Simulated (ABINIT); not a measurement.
# BaO (Fm-3m): G0W0 in ABINIT against the k mesh, part 2 of 2

How does the gap of BaO (Fm-3m) converge in the k mesh?

ABINIT 10.8.3; PBE and many-body steps on it, plane waves. Known limits of the many-body steps: not at the basis limit; no spin-orbit coupling; coarse k mesh.

So far. Step 5 (Empty states on the mesh, 8×8×8 mesh, 83 bands): On this mesh the gap is 1.938 eV. Step 6 (Screening, 2×2×2 mesh, 75 bands, screening to 163.3 eV): Local fields lower ε∞ by 9 %. On a Γ-centred mesh this coarse the value itself is usually too large, while a short band sum pulls it down.

The database entry behind the starting cell differs from later determinations by our own check (about 0.7 % short), so it need not match the best structure at ambient conditions.

## (8) Screening, 4×4×4 mesh, 75 bands, screening to 163.3 eV

This step: RPA screening on PBE, plane waves, norm-conserving pseudopotentials.

run.abi

```
acell 3*1.0 Angstrom
rprim 
  -0.000000000000 2.750000000000 2.750000000000
  2.750000000000 -0.000000000000 2.750000000000
  2.750000000000 2.750000000000 -0.000000000000
ntypat 2
znucl 56 8
natom 2
typat 1 2
xred 
  0.000000000000 0.000000000000 0.000000000000
  0.500000000000 0.500000000000 0.500000000000
pp_dirpath "pseudos"
pseudos "Ba.upf, O.upf"
ecut 36
ngkpt 4 4 4
nshiftk 1
shiftk 0 0 0
kptopt 1
chksymbreak 0
istwfk *1
occopt 1
irdwfk 1
optdriver 3
nband 75
ecuteps 6
inclvkb 2
awtr 1
symchi 1
indata_prefix "in"
outdata_prefix "out"
tmpdata_prefix "tmp"
```

Command:

```
$ OMP_NUM_THREADS=1 mpirun -n 8 abinit run.abi > log
```

Log:

```text
.Version 10.8.3 of ABINIT. v10.8.2 released Aug 2026.

 Symmetries : space group Fm -3 m (#225); Bravais cF (face-center cubic)
[... echo of the input left out ...]
== DATASET  1 ==================================================================
-   mpi_nproc: 8, omp_nthreads: 1 (-1 if OMP is not activated)

--- !DatasetInfo
iteration_state: {dtset: 1, }
dimensions: {natom: 2, nkpt: 8, mband: 75, nsppol: 1, nspinor: 1, nspden: 1, mpw: 2914, }
cutoff_energies: {ecut:  36.0, pawecutdg:  -1.0, }
electrons: {nelect:   1.60000000E+01, charge:   0.00000000E+00, occopt:   1.00000000E+00, tsmear:   1.00000000E-02, }

 SCREENING: Calculation of the susceptibility and dielectric matrices

 Based on a program developped by R.W. Godby, V. Olevano, G. Onida, and L. Reining.
 Incorporated in ABINIT by V. Olevano, G.-M. Rignanese, and M. Torrent.
.Using double precision arithmetic ; gwpc =  8

[... cell and pseudopotentials left out ...]
--------------------------------------------------------------------------------

 ==== K-mesh for the wavefunctions ====
 Number of points in the irreducible wedge :     8
[... list of points left out ...]
 Together with 48 symmetry operations and time-reversal symmetry
 yields    64 points in the full Brillouin Zone.

 ==== Q-mesh for the screening function ====
 Number of points in the irreducible wedge :     8
[... list of points left out ...]
 Together with 48 symmetry operations and time-reversal symmetry
 yields    64 points in the full Brillouin Zone.

 setmesh: FFT mesh size selected  =    27x   27x   27
          total number of points  =        19683

 vcoul_init : cutoff-mode = AUXILIARY_FUNCTION
 q-points for optical limit:   1
     1)      0.000010    0.000020    0.000030

- screening: taking advantage of time-reversal symmetry
- Maximum band index for partially occupied states nbvw = 8
- Remaining bands to be divided among processors   nbcw = 67
- Number of bands treated by each node ~8

 Number of electrons calculated from density =   16.0000; Expected =   16.0000
 average of density, n =  0.057003
 r_s =    1.6119
 omega_plasma =   23.0305 [eV]

 calculating chi0 at frequencies [eV] :
  1    0.000000E+00    0.000000E+00
  2    0.000000E+00    2.303049E+01

--------------------------------------------------------------------------------
  q-point number  1        q = ( 0.000000, 0.000000, 0.000000) [r.l.u.]
--------------------------------------------------------------------------------
[... chi0 elements left out ...]
 For q-point:  0.000010 0.000020 0.000030
  dielectric constant =   4.1718
  dielectric constant without local fields =   4.6504

  Average fulfillment of the sum rule on Im[epsilon] for q-point    1 :     74.46  [%]
[... wings left out ...]
  q-point number  2        q = ( 0.250000, 0.000000, 0.000000) [r.l.u.]
--------------------------------------------------------------------------------
[... chi0 elements left out ...]
  Average fulfillment of the sum rule on Im[epsilon] for q-point    2 :     88.77  [%]

 [... 6 further q-points ...]
```

The job ended after 7.4 s (8 MPI ranks of Intel Xeon Platinum 8488C (Sapphire Rapids), shared host; peak memory 1.1 GiB; 57 s of CPU time).

This step gave:

```yaml
eps_infinity_with_local_fields_on_this_mesh_along_the_program_s_q_direction: 4.172
the_same_without_local_fields: 4.650
plasma_frequency: 23.03 eV
plane_waves_in_the_screening_matrix: 181
```

## (9) 4×4×4

The self-energy is evaluated for the states that the input lists, and the levels follow from it, in one-shot runs by the linearised quasiparticle equation.

This step: G0W0 on PBE, plane waves, norm-conserving pseudopotentials.

run.abi: that of step 8 with these lines changed.

```diff
@@ -23,8 +23,17 @@
 irdwfk 1
-optdriver 3
+optdriver 4
 nband 75
+gwcalctyp 0
+ecutsigx 36
+symsigma 1
+nkptgw 2
+kptgw 
+  0.5000000000 0.5000000000 0.0000000000
+  0.0000000000 0.0000000000 0.0000000000
+bdgw 
+  6 10
+  6 12
 ecuteps 6
-inclvkb 2
-awtr 1
-symchi 1
+irdscr 1
+ppmodel 1
 indata_prefix "in"
```

Log:

```text
.Version 10.8.3 of ABINIT. v10.8.2 released Aug 2026.

 Symmetries : space group Fm -3 m (#225); Bravais cF (face-center cubic)
[... echo of the input left out ...]
== DATASET  1 ==================================================================
-   mpi_nproc: 8, omp_nthreads: 1 (-1 if OMP is not activated)

--- !DatasetInfo
iteration_state: {dtset: 1, }
dimensions: {natom: 2, nkpt: 8, mband: 75, nsppol: 1, nspinor: 1, nspden: 1, mpw: 2914, }
cutoff_energies: {ecut:  36.0, pawecutdg:  -1.0, }
electrons: {nelect:   1.60000000E+01, charge:   0.00000000E+00, occopt:   1.00000000E+00, tsmear:   1.00000000E-02, }

 SIGMA: Calculation of the GW corrections

 Based on a program developped by R.W. Godby, V. Olevano, G. Onida, and L. Reining.
 Incorporated in ABINIT by V. Olevano, G.-M. Rignanese, and M. Torrent.
.Using double precision arithmetic ; gwpc =  8

[... cell and pseudopotentials left out ...]
--------------------------------------------------------------------------------

 ==== K-mesh for the wavefunctions ====
 Number of points in the irreducible wedge :     8
[... list of points left out ...]
 Together with 48 symmetry operations and time-reversal symmetry
 yields    64 points in the full Brillouin Zone.

 ==== Q-mesh for screening function ====
 Number of points in the irreducible wedge :     8
[... list of points left out ...]
 Together with 48 symmetry operations and time-reversal symmetry
 yields    64 points in the full Brillouin Zone.

 vcoul_init : cutoff-mode = AUXILIARY_FUNCTION
 q-points for optical limit:   1
     1)      0.000010    0.000020    0.000030
 setmesh: FFT mesh size selected  =    40x   40x   40
          total number of points  =        64000

 Number of electrons calculated from density =   16.0000; Expected =   16.0000
[...]
number of omega for Sigma on real axis              0
 max omega for Sigma on real axis  [eV]           0.00
 zcut for avoiding poles [eV]                     0.10

 EPSILON^-1 parameters (SCR file):
 dimension of the eps^-1 matrix on file            181
 dimension of the eps^-1 matrix used               181
 number of plane-waves for wavefunctions          2891
 number of bands                                    75
 number of q-points in IBZ                           8
 number of frequencies                               2
 number of real frequencies                          1
 number of imag frequencies                          1

 matrix elements of self-energy operator (all in [eV])

 Perturbative Calculation

--- !SelfEnergy_ee
iteration_state: {dtset: 1, }
kpoint     : [   0.500,    0.500,    0.000, ]
spin       : 1
KS_gap     :    1.938
QP_gap     :    2.809
Delta_QP_KS:    0.870
data: !SigmaeeData |
     Band     E0 <VxcDFT>   SigX SigC(E0)      Z dSigC/dE  Sig(E)    E-E0       E
        6   5.561 -18.626 -23.551   4.407   0.768  -0.302 -19.024  -0.398   5.163
        7   5.561 -18.626 -23.551   4.407   0.768  -0.302 -19.024  -0.398   5.163
        8   5.775 -18.635 -23.382   4.231   0.773  -0.294 -19.034  -0.398   5.376
[...]
--- !SelfEnergy_ee
iteration_state: {dtset: 1, }
kpoint     : [   0.000,    0.000,    0.000, ]
spin       : 1
KS_gap     :    4.097
QP_gap     :    4.983
Delta_QP_KS:    0.886
data: !SigmaeeData |
     Band     E0 <VxcDFT>   SigX SigC(E0)      Z dSigC/dE  Sig(E)    E-E0       E
[...]
11  10.476  -9.825  -4.967  -3.927   0.841  -0.189  -9.042   0.783  11.259
       12  10.476  -9.825  -4.967  -3.927   0.841  -0.189  -9.042   0.783  11.259

== END DATASET(S) ==============================================================
================================================================================

 -outvars: echo values of variables after computation  --------
           etotal      0.0000000000E+00
            nband          75
             nkpt           8
          spgroup         225
 [... the other variables as echoed above ...]

 Calculation completed.
```

Wall time 4.5 s (8 MPI ranks); peak memory 1.2 GiB; 34 s of CPU time.

This step gave:

| Quantity | Value |
| --- | --- |
| G0W0 gap on the points computed | 2.809 eV |
| starting gap on the mesh | 1.938 eV |
| k of the valence top | 0.5, 0.5, 0 |
| k of the conduction bottom | 0.5, 0.5, 0 |
| Z at the valence top | 0.773 |
| Z at the conduction bottom | 0.847 |
| least direct G0W0 gap on the computed points | 2.809 eV |

The gap on the mesh goes from 1.94 eV to 2.81 eV, a correction of +0.87 eV.

## (10) Screening, 6×6×6 mesh, 75 bands, screening to 163.3 eV

This step: RPA screening on PBE, plane waves, norm-conserving pseudopotentials.

run.abi: that of step 9 with these lines changed.

```diff
@@ -15,3 +15,3 @@
 ecut 36
-ngkpt 4 4 4
+ngkpt 6 6 6
 nshiftk 1
@@ -23,17 +23,8 @@
 irdwfk 1
-optdriver 4
+optdriver 3
 nband 75
-gwcalctyp 0
-ecutsigx 36
-symsigma 1
-nkptgw 2
-kptgw 
-  0.5000000000 0.5000000000 0.0000000000
-  0.0000000000 0.0000000000 0.0000000000
-bdgw 
-  6 10
-  6 12
 ecuteps 6
-irdscr 1
-ppmodel 1
+inclvkb 2
+awtr 1
+symchi 1
 indata_prefix "in"
```

Log:

```text
.Version 10.8.3 of ABINIT. v10.8.2 released Aug 2026.

 Symmetries : space group Fm -3 m (#225); Bravais cF (face-center cubic)
[... echo of the input left out ...]
== DATASET  1 ==================================================================
-   mpi_nproc: 8, omp_nthreads: 1 (-1 if OMP is not activated)

--- !DatasetInfo
iteration_state: {dtset: 1, }
dimensions: {natom: 2, nkpt: 16, mband: 75, nsppol: 1, nspinor: 1, nspden: 1, mpw: 2914, }
cutoff_energies: {ecut:  36.0, pawecutdg:  -1.0, }
[...]
--------------------------------------------------------------------------------
[... chi0 elements left out ...]
 For q-point:  0.000010 0.000020 0.000030
  dielectric constant =   4.0161
  dielectric constant without local fields =   4.4900

  Average fulfillment of the sum rule on Im[epsilon] for q-point    1 :     74.44  [%]
[... wings left out ...]
  q-point number  2        q = ( 0.166667, 0.000000, 0.000000) [r.l.u.]
--------------------------------------------------------------------------------
[... chi0 elements left out ...]
  Average fulfillment of the sum rule on Im[epsilon] for q-point    2 :     92.39  [%]

 [... 14 further q-points ...]
```

Wall time 42 s (8 MPI ranks); peak memory 1.6 GiB.

Numbers from this step:

```
ε∞ with local fields, on this mesh, along the program's q direction : 4.016
the same without local fields                                       : 4.49
plasma frequency                                                    : 23.03 eV
plane waves in the screening matrix                                 : 181
```

## (11) 6×6×6

This step: G0W0 on PBE, plane waves, norm-conserving pseudopotentials.

run.abi: that of step 10 with these lines changed.

```diff
@@ -23,8 +23,17 @@
 irdwfk 1
-optdriver 3
+optdriver 4
 nband 75
+gwcalctyp 0
+ecutsigx 36
+symsigma 1
+nkptgw 2
+kptgw 
+  0.5000000000 0.5000000000 0.0000000000
+  0.0000000000 0.0000000000 0.0000000000
+bdgw 
+  6 10
+  6 12
 ecuteps 6
-inclvkb 2
-awtr 1
-symchi 1
+irdscr 1
+ppmodel 1
 indata_prefix "in"
```

Log:

```text
.Version 10.8.3 of ABINIT. v10.8.2 released Aug 2026.

 Symmetries : space group Fm -3 m (#225); Bravais cF (face-center cubic)
[... echo of the input left out ...]
== DATASET  1 ==================================================================
-   mpi_nproc: 8, omp_nthreads: 1 (-1 if OMP is not activated)

--- !DatasetInfo
iteration_state: {dtset: 1, }
dimensions: {natom: 2, nkpt: 16, mband: 75, nsppol: 1, nspinor: 1, nspden: 1, mpw: 2914, }
cutoff_energies: {ecut:  36.0, pawecutdg:  -1.0, }
[...]
Band     E0 <VxcDFT>   SigX SigC(E0)      Z dSigC/dE  Sig(E)    E-E0       E
[...]
11  10.476  -9.827  -4.987  -3.927   0.841  -0.188  -9.059   0.767  11.243
       12  10.476  -9.827  -4.987  -3.927   0.841  -0.188  -9.059   0.767  11.243

== END DATASET(S) ==============================================================
================================================================================

 -outvars: echo values of variables after computation  --------
           etotal      0.0000000000E+00
            nband          75
             nkpt          16
          spgroup         225
 [... the other variables as echoed above ...]

 Calculation completed.
```

Wall time 9 s (8 MPI ranks); peak memory 1.5 GiB; 70 s of CPU time.

Numbers from this step:

```yaml
g0w0_gap_on_the_points_computed: 2.836 eV
starting_gap_on_the_mesh: 1.938 eV
k_of_the_valence_top: 0.5, 0.5, 0
k_of_the_conduction_bottom: 0.5, 0.5, 0
least_direct_g0w0_gap_on_the_computed_points: 2.836 eV
```

Against the run before, the gap moves by +0.027 eV.

## (12) Screening, 8×8×8 mesh, 75 bands, screening to 163.3 eV

This step: RPA screening on PBE, plane waves, norm-conserving pseudopotentials.

run.abi: that of step 11 with these lines changed.

```diff
@@ -15,3 +15,3 @@
 ecut 36
-ngkpt 6 6 6
+ngkpt 8 8 8
 nshiftk 1
@@ -23,17 +23,8 @@
 irdwfk 1
-optdriver 4
+optdriver 3
 nband 75
-gwcalctyp 0
-ecutsigx 36
-symsigma 1
-nkptgw 2
-kptgw 
-  0.5000000000 0.5000000000 0.0000000000
-  0.0000000000 0.0000000000 0.0000000000
-bdgw 
-  6 10
-  6 12
 ecuteps 6
-irdscr 1
-ppmodel 1
+inclvkb 2
+awtr 1
+symchi 1
 indata_prefix "in"
```

Log:

```text
.Version 10.8.3 of ABINIT. v10.8.2 released Aug 2026.

 Symmetries : space group Fm -3 m (#225); Bravais cF (face-center cubic)
[... echo of the input left out ...]
== DATASET  1 ==================================================================
-   mpi_nproc: 8, omp_nthreads: 1 (-1 if OMP is not activated)

--- !DatasetInfo
iteration_state: {dtset: 1, }
dimensions: {natom: 2, nkpt: 29, mband: 75, nsppol: 1, nspinor: 1, nspden: 1, mpw: 2922, }
cutoff_energies: {ecut:  36.0, pawecutdg:  -1.0, }
[...]
--------------------------------------------------------------------------------
[... chi0 elements left out ...]
 For q-point:  0.000010 0.000020 0.000030
  dielectric constant =   4.0003
  dielectric constant without local fields =   4.4740

  Average fulfillment of the sum rule on Im[epsilon] for q-point    1 :     74.49  [%]
[... wings left out ...]
  q-point number  2        q = ( 0.125000, 0.000000, 0.000000) [r.l.u.]
--------------------------------------------------------------------------------
[... chi0 elements left out ...]
  Average fulfillment of the sum rule on Im[epsilon] for q-point    2 :     94.19  [%]

 [... 27 further q-points ...]
```

It took 2.9 min on 8 MPI ranks; peak memory 2.5 GiB; 23 min of CPU time.

This step gave:

```yaml
eps_infinity_with_local_fields_on_this_mesh_along_the_program_s_q_direction: 4.000
the_same_without_local_fields: 4.474
plasma_frequency: 23.03 eV
plane_waves_in_the_screening_matrix: 181
```

## (13) 8×8×8

This step: G0W0 on PBE, plane waves, norm-conserving pseudopotentials.

run.abi: that of step 12 with these lines changed.

```diff
@@ -23,8 +23,17 @@
 irdwfk 1
-optdriver 3
+optdriver 4
 nband 75
+gwcalctyp 0
+ecutsigx 36
+symsigma 1
+nkptgw 2
+kptgw 
+  0.5000000000 0.5000000000 0.0000000000
+  0.0000000000 0.0000000000 0.0000000000
+bdgw 
+  6 10
+  6 12
 ecuteps 6
-inclvkb 2
-awtr 1
-symchi 1
+irdscr 1
+ppmodel 1
 indata_prefix "in"
```

Log:

```text
.Version 10.8.3 of ABINIT. v10.8.2 released Aug 2026.

 Symmetries : space group Fm -3 m (#225); Bravais cF (face-center cubic)
[... echo of the input left out ...]
== DATASET  1 ==================================================================
-   mpi_nproc: 8, omp_nthreads: 1 (-1 if OMP is not activated)

--- !DatasetInfo
iteration_state: {dtset: 1, }
dimensions: {natom: 2, nkpt: 29, mband: 75, nsppol: 1, nspinor: 1, nspden: 1, mpw: 2922, }
cutoff_energies: {ecut:  36.0, pawecutdg:  -1.0, }
[...]
Band     E0 <VxcDFT>   SigX SigC(E0)      Z dSigC/dE  Sig(E)    E-E0       E
[...]
11  10.476  -9.827  -4.992  -3.926   0.842  -0.188  -9.062   0.765  11.241
       12  10.476  -9.827  -4.992  -3.926   0.842  -0.188  -9.062   0.765  11.241

== END DATASET(S) ==============================================================
================================================================================

 -outvars: echo values of variables after computation  --------
           etotal      0.0000000000E+00
            nband          75
             nkpt          29
          spgroup         225
 [... the other variables as echoed above ...]

 Calculation completed.
```

Run time: 14 s. Hardware: 8 MPI ranks; peak memory 2.3 GiB.

Numbers from this step:

* G0W0 gap on the points computed: 2.839 eV
* starting gap on the mesh: 1.938 eV
* k of the valence top: 0.5, 0.5, 0
* k of the conduction bottom: 0.5, 0.5, 0
* least direct G0W0 gap on the computed points: 2.839 eV

Against the run before, the gap moves by +0.003 eV.

## (14) The runs together

Times are wall times on 8 MPI ranks of Intel Xeon Platinum 8488C (Sapphire Rapids), shared host, good to a factor of about two. A run's time includes the screening step that it read.

```tsv
run	mesh	bands	screening cutoff (eV)	DFT gap (eV)	gap on the mesh (eV)	direct (eV)	ε∞ used	time
2×2×2	2×2×2	75	163.3	1.938	2.368	2.368	6.28	6 s
4×4×4	4×4×4	75	163.3	1.938	2.809	2.809	4.17	12 s
6×6×6	6×6×6	75	163.3	1.938	2.836	2.836	4.02	51 s
8×8×8	8×8×8	75	163.3	1.938	2.839	2.839	4.00	3.2 min
```

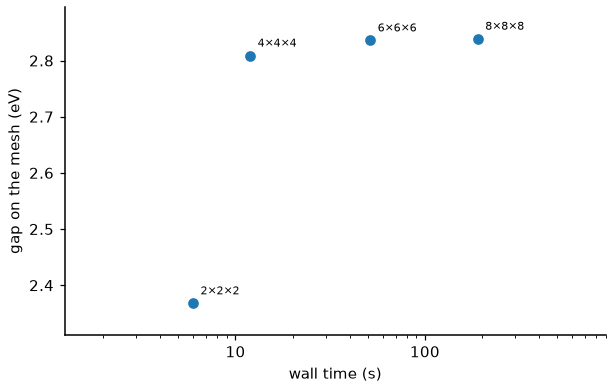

Result against wall time.

## (15) What came out

| Quantity | Value |
| --- | --- |
| 2×2×2 | 2.368 eV |
| 4×4×4 | 2.809 eV |
| 6×6×6 | 2.836 eV |
| 8×8×8 | 2.839 eV |
| known limits | not at the basis limit; no spin-orbit coupling; coarse k mesh |

In words: The setting moved: k mesh. From 2×2×2 to 8×8×8 the gap moves by +0.47 eV, for 32 times the time. It holds to 0.03 eV from 4×4×4 on. Bands and screening cutoff are coupled, so a series along one setting does not show full convergence. Bands and cutoff are finite, so the gap is not at the basis limit. The miss can reach some tenths of an eV and take either sign; the mesh is an error of its own. In the G0W0 runs levels were corrected at 2 k points alone, so a gap called «on the mesh» is the least over those, and an edge elsewhere would be missed. The 2×2×2 mesh is coarse for this cell, which bears on the long-range parts of exchange and screening. The many-body steps are scalar-relativistic: spin-orbit coupling is not in them.

[Paths, hosts, dates, memory and timing lines, banners, echoed tables and standing remarks are left out of the program output.]

[Logs are printed without paths, hosts, clocks, repeated set-up lines and the standing remarks that a program may print on its own settings, such as how far it seeks lower states.]

[Runs of the session that timed out or met a known fault of the program may be left out.]

[Hosts, paths, dates, database ids (printed as entryN), source tags and the programs' standing remarks are cut or masked in the printed files.]

[G0W0 gaps are taken among the corrected bands and points alone; a level outside them can change the order at an edge.]

[Where the unnamed code stands beside ABINIT at settings called matched, ABINIT's density can come from a denser mesh and the files from another edition; pairs whose starting gaps differed by over 0.03 eV were left out, so agreement reads better than it is.]
